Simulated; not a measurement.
# C₃H₆Si: single points with varied inputs, part 2 of 2

Gaussian basis; the settings change from run to run. Earlier steps stand in the parts before.

## Step 7: revPBE0/cc-pVTZ

Set apart from the defaults: D4 dispersion.

The input, in.yaml:

```yaml
crystal:
  periodic: [false, false, false]
  atoms:
    - {symbol: C, position_ang: [-1.305759, 1.563980, -0.794628]}
    - {symbol: C, position_ang: [-0.441531, 0.594280, -0.737991]}
    - {symbol: C, position_ang: [0.419115, -0.376727, -0.640872]}
    - {symbol: Si, position_ang: [0.876591, -1.106097, 1.008819]}
    - {symbol: H, position_ang: [-0.988565, 2.599745, -0.740505]}
    - {symbol: H, position_ang: [-2.365871, 1.362684, -0.904280]}
    - {symbol: H, position_ang: [0.874883, -0.763458, -1.551357]}
    - {symbol: H, position_ang: [2.335282, -0.949538, 1.256559]}
    - {symbol: H, position_ang: [0.567874, -2.561329, 1.032185]}
    - {symbol: H, position_ang: [0.111082, -0.414740, 2.074871]}
basis:
  gaussian: {orbitals: cc-pVTZ}
hamiltonian: {xc: {name: revPBE0}, dispersion: d4}
```

Run with:

```sh
dft run in.yaml --threads 2 --pin off --events-out ev --progress --plain --max-ram 4352MiB
```

What it wrote:

```text
Functional definition: revPBE0
  name "revPBE0"
  cite "Zhang & Yang, Phys. Rev. Lett. 80, 890 (1998) doi:10.1103/PhysRevLett.80.890"
  cite "Adamo & Barone, J. Chem. Phys. 110, 6158 (1999) doi:10.1063/1.478522"
  cite "Perdew, Burke & Ernzerhof, Phys. Rev. Lett. 77, 3865 (1996) doi:10.1103/PhysRevLett.77.3865"
  parameter a = 0.25
  parameter kappa = 1.245
  parameter beta = 0.06672455060314922
  exchange = (1 - a)*pbe_x(kappa = kappa, mu = beta*pi^2/3) + a*exact_x
  correlation = pbe_c(beta = beta)
1163 factors; their error is unknown
mean field evaluation 1: about -11077.9099 eV, gradient 4.7e1 eV
mean field evaluation 2: about -11077.7689 eV, gradient 4.5e1 eV
mean field evaluation 4: about -11083.1380 eV, gradient 3.8e0 eV
mean field evaluation 8: about -11083.1994 eV, gradient 2.9e-2 eV
mean field -11083.19938129 eV, -407.3000648001 hartree, gradient 2.5e-5 eV, S^2 0.000000; 0 other end points of the search recorded, 0 dependent functions left out
reference -11083.19941969 eV, -407.3000662111 hartree; 19, 19 occupied and 189, 189 virtual orbitals, 1163 factors
Total energy: -11083.62839344 eV, -407.3158307057 hartree
```

Wall time 2.7 s (2 threads of Arm Neoverse V1, shared host).

## Step 8: SPW92/def2-SVP

Set apart from the defaults: atoms shaken by 0.08 Å.

The input, in.yaml:

```yaml
crystal:
  periodic: [false, false, false]
  atoms:
    - {symbol: C, position_ang: [-1.370303, 1.567048, -0.795973]}
    - {symbol: C, position_ang: [-0.493533, 0.551949, -0.811415]}
    - {symbol: C, position_ang: [0.479774, -0.107426, -0.652158]}
    - {symbol: Si, position_ang: [0.766788, -1.112269, 1.058288]}
    - {symbol: H, position_ang: [-1.018655, 2.631429, -0.807542]}
    - {symbol: H, position_ang: [-2.473384, 1.357377, -0.929827]}
    - {symbol: H, position_ang: [0.904094, -0.825234, -1.712087]}
    - {symbol: H, position_ang: [2.337444, -1.119819, 1.253061]}
    - {symbol: H, position_ang: [0.568108, -2.510727, 0.992524]}
    - {symbol: H, position_ang: [0.005205, -0.206114, 2.011514]}
basis:
  gaussian: {orbitals: def2-SVP}
hamiltonian: {xc: {name: SPW92}}
output: {forces: true}
```

Launched as before.

What it wrote, cut to the lines that bear on the results:

```text
Functional definition: SPW92
  name "SPW92"
  cite "Dirac, Proc. Camb. Phil. Soc. 26, 376 (1930) doi:10.1017/S0305004100016108"
  cite "Slater, Phys. Rev. 81, 385 (1951) doi:10.1103/PhysRev.81.385"
  cite "Perdew & Wang, Phys. Rev. B 45, 13244 (1992) doi:10.1103/PhysRevB.45.13244"
[...]
1018 factors; their error is unknown
[...]
mean field -11015.56685620 eV, -404.8146153460 hartree, gradient 1.6e-5 eV, S^2 0.000000; 0 other end points of the search recorded, 0 dependent functions left out
[...]
reference -11015.56688998 eV, -404.8146165873 hartree; 19, 19 occupied and 71, 71 virtual orbitals, 1018 factors
Total energy: -11015.56688998 eV, -404.8146165873 hartree
Atom 0 at    -1.370303     1.567048    -0.795973 Å, force    -0.397736    -1.021740    -0.595704 eV/Å
Atom 1 at    -0.493533     0.551949    -0.811415 Å, force    -9.055669     8.717584    -0.850093 eV/Å
Atom 2 at     0.479774    -0.107426    -0.652158 Å, force     9.483434   -10.967533    -0.440369 eV/Å
Atom 3 at     0.766788    -1.112269     1.058288 Å, force     1.921435     3.353525    -1.357399 eV/Å
Atom 4 at    -1.018655     2.631429    -0.807542 Å, force    -0.151082    -0.564609     0.044377 eV/Å
Atom 5 at    -2.473384     1.357377    -0.929827 Å, force     0.754596     0.291991     0.213172 eV/Å
Atom 6 at     0.904094    -0.825234    -1.712087 Å, force    -0.748351     2.211951     2.825209 eV/Å
Atom 7 at     2.337444    -1.119819     1.253061 Å, force    -1.019589     0.262706     0.169911 eV/Å
Atom 8 at     0.568108    -2.510727     0.992524 Å, force    -0.917584    -1.735004    -0.130638 eV/Å
Atom 9 at     0.005205    -0.206114     2.011514 Å, force     0.130546    -0.548869     0.121534 eV/Å
Dipole moment:    -0.095480    -0.133445     0.027262 e Å
```

It took 0.8 s on 2 threads of Arm Neoverse V1, shared host.

Largest force 14.506 eV/Å, dipole 0.80 D.

## Step 9: B97M-V/cc-pVTZ

Options: atoms shaken by 0.15 Å, high accuracy.

The input, in.yaml:

```yaml
crystal:
  periodic: [false, false, false]
  atoms:
    - {symbol: C, position_ang: [-1.208054, 1.597011, -0.958420]}
    - {symbol: C, position_ang: [-0.479025, 0.564721, -0.837874]}
    - {symbol: C, position_ang: [0.560180, -0.350072, -0.672686]}
    - {symbol: Si, position_ang: [1.242560, -1.214655, 1.120547]}
    - {symbol: H, position_ang: [-1.175690, 2.631790, -0.773512]}
    - {symbol: H, position_ang: [-2.189316, 1.092985, -1.041193]}
    - {symbol: H, position_ang: [0.762225, -0.798318, -1.733649]}
    - {symbol: H, position_ang: [2.507051, -1.124725, 1.296490]}
    - {symbol: H, position_ang: [0.474549, -2.597359, 0.848675]}
    - {symbol: H, position_ang: [0.321269, -0.253670, 2.225096]}
basis:
  gaussian: {orbitals: cc-pVTZ}
hamiltonian: {xc: {name: B97M-V}}
accuracy: high
output: {forces: true}
```

The command is unchanged.

What it wrote, cut to the lines that bear on the results:

```text
Functional definition: B97M-V
  name "B97M-V"
  cite "Mardirossian & Head-Gordon, J. Chem. Phys. 142, 074111 (2015) doi:10.1063/1.4907719"
  cite "Becke, J. Chem. Phys. 107, 8554 (1997) doi:10.1063/1.475007"
  cite "Vydrov & Van Voorhis, J. Chem. Phys. 133, 244103 (2010) doi:10.1063/1.3521275"
  # Of w^i u^j: cxij and so on, Table III.
[...]
  gx(w, u) = cx00 + cx01*u + cx02*u^2 + (cx10 + cx11*u)*w
  gss(w, u) = css00 + css02*u^2 + css10*w + (css32*w^3 + css42*w^4)*u^2
  gos(w, u) = cos00 + cos01*u + cos03*u^3 + cos10*w + cos32*w^3*u^2
[...]
      + integral(e_c_pw_mod_opposite_spin*gos(b97_w_opposite, b97_u_opposite)) + vv10(b, c)
3663 factors; integrals over basis functions are off by at most 1.2e-8 eV
[...]
mean field -11081.46478000 eV, -407.2363193786 hartree, gradient 6.0e-8 eV, S^2 0.000000; 0 other end points of the search recorded, 0 dependent functions left out
[...]
Atom 0 at    -1.208054     1.597011    -0.958420 Å, force    -3.246828    -1.643703    -0.000129 eV/Å
Atom 1 at    -0.479025     0.564721    -0.837874 Å, force     6.629206    -2.811004     1.586033 eV/Å
Atom 2 at     0.560180    -0.350072    -0.672686 Å, force    -2.337077     0.976891    -1.261603 eV/Å
Atom 3 at     1.242560    -1.214655     1.120547 Å, force    -9.763765     1.220069    -2.455909 eV/Å
Atom 4 at    -1.175690     2.631790    -0.773512 Å, force     0.611580     0.748525    -0.280748 eV/Å
Atom 5 at    -2.189316     1.092985    -1.041193 Å, force    -0.475664     1.363026     0.003685 eV/Å
Atom 6 at     0.762225    -0.798318    -1.733649 Å, force     0.314378     0.589535     2.171377 eV/Å
Atom 7 at     2.507051    -1.124725     1.296490 Å, force     5.443985     0.102960     0.717655 eV/Å
Atom 8 at     0.474549    -2.597359     0.848675 Å, force     1.287621     1.007090     0.859516 eV/Å
Atom 9 at     0.321269    -0.253670     2.225096 Å, force     1.536564    -1.553389    -1.339876 eV/Å
Dipole moment:     0.172822    -0.051661     0.096089 e Å
```

Wall time 74 s (2 threads of Arm Neoverse V1, shared host); peak memory 1.2 GiB.

Largest force 10.142 eV/Å, dipole 0.98 D.

## Step 10: wB97M-V/cc-pVDZ

Options: high accuracy.

The input, in.yaml:

```yaml
crystal:
  periodic: [false, false, false]
  atoms:
    - {symbol: C, position_ang: [-1.305759, 1.563980, -0.794628]}
    - {symbol: C, position_ang: [-0.441531, 0.594280, -0.737991]}
    - {symbol: C, position_ang: [0.419115, -0.376727, -0.640872]}
    - {symbol: Si, position_ang: [0.876591, -1.106097, 1.008819]}
    - {symbol: H, position_ang: [-0.988565, 2.599745, -0.740505]}
    - {symbol: H, position_ang: [-2.365871, 1.362684, -0.904280]}
    - {symbol: H, position_ang: [0.874883, -0.763458, -1.551357]}
    - {symbol: H, position_ang: [2.335282, -0.949538, 1.256559]}
    - {symbol: H, position_ang: [0.567874, -2.561329, 1.032185]}
    - {symbol: H, position_ang: [0.111082, -0.414740, 2.074871]}
basis:
  gaussian: {orbitals: cc-pVDZ}
hamiltonian: {xc: {name: wB97M-V}}
accuracy: high
```

Same command.

What it wrote, cut to the lines that bear on the results:

```text
Functional definition: wB97M-V
  name "wB97M-V"
  cite "Mardirossian & Head-Gordon, J. Chem. Phys. 144, 214110 (2016) doi:10.1063/1.4952647"
  cite "Becke, J. Chem. Phys. 107, 8554 (1997) doi:10.1063/1.475007"
  cite "Vydrov & Van Voorhis, J. Chem. Phys. 133, 244103 (2010) doi:10.1063/1.3521275"
  # Of w^i u^j: cxij and so on, Table III.
[...]
  gx(w, u) = 1 - cx + cx01*u + cx10*w
  gss(w, u) = css00 + css04*u^4 + css10*w + css20*w^2 + css43*w^4*u^3
  gos(w, u) = cos00 + cos10*w + (cos20 + cos21*u)*w^2 + (cos60 + cos61*u)*w^6
[...]
      + integral(e_c_pw_mod_opposite_spin*gos(b97_w_opposite, b97_u_opposite)) + vv10(b, c)
2113 factors; integrals over basis functions are off by at most 3.8e-9 eV
405 factors; integrals over basis functions are off by at most 2.5e-9 eV
[...]
mean field -11082.17009118 eV, -407.2622390862 hartree, gradient 5.7e-8 eV, S^2 0.000000; 0 other end points of the search recorded, 0 dependent functions left out
reference -11082.17009603 eV, -407.2622392645 hartree; 19, 19 occupied and 71, 71 virtual orbitals, 2113 factors
Total energy: -11082.17009603 eV, -407.2622392645 hartree
```

It took 37 s on 2 threads of Arm Neoverse V1, shared host; peak memory 0.58 GiB.

## Step 11: The runs in one table

| level | charge | multiplicity | geometry | functions | energy (eV) | time |
| --- | --- | --- | --- | --- | --- | --- |
| SPW92/cc-pVDZ | 0 | 1 | relaxed | 90 | -11022.104 | 1.3 s |
| HSE06/cc-pVTZ | 0 | 1 | relaxed | 208 | -11078.378 | 4.8 s |
| PBE/def2-mTZVPP | 0 | 1 | relaxed | 114 | -11077.378 | 1.8 s |
| B3LYP/6-31++G** | 0 | 1 | relaxed, point charge | 116 | -11087.332 | 12 s |
| SVWN5/6-31G | 0 | 3 | shaken | 52 | -11015.086 | 2.8 s |
| revPBE0/cc-pVTZ | 0 | 1 | relaxed | 208 | -11083.628 | 2.7 s |
| SPW92/def2-SVP | 0 | 1 | shaken | 90 | -11015.567 | 0.8 s |
| B97M-V/cc-pVTZ | 0 | 1 | shaken | 208 | -11081.465 | 74 s |
| wB97M-V/cc-pVDZ | 0 | 1 | relaxed | 90 | -11082.170 | 37 s |

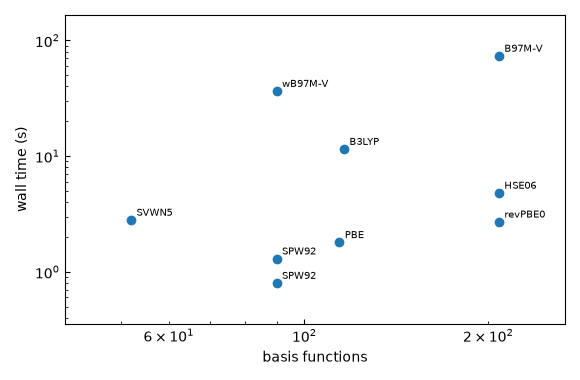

Wall time against the number of basis functions (shared host).

## Step 12: Outcome

What follows sums up all 2 parts.

```
                                         quantity                  value
                                             runs                      9
                                         quickest  SPW92/def2-SVP, 0.8 s
                                          slowest   B97M-V/cc-pVTZ, 74 s
spread of total energies, same state and geometry                61.5 eV
                  dipole, same state and geometry         0.45 to 0.57 D
```

What this shows: B97M-V/cc-pVTZ took 92 times as long as SPW92/def2-SVP. The jobs differ in tasks and options as well as level. The totals spread over 62 eV; they can't be compared across methods or bases. At the PBE0-D4/def2-TZVP geometry and in the same state, runs without warnings or point charges leave forces up to 0.70 eV/Å (SPW92/cc-pVDZ), against 14.5 eV/Å where the atoms were moved. At that geometry and state the dipole changes by 25 % between the lowest and highest value.
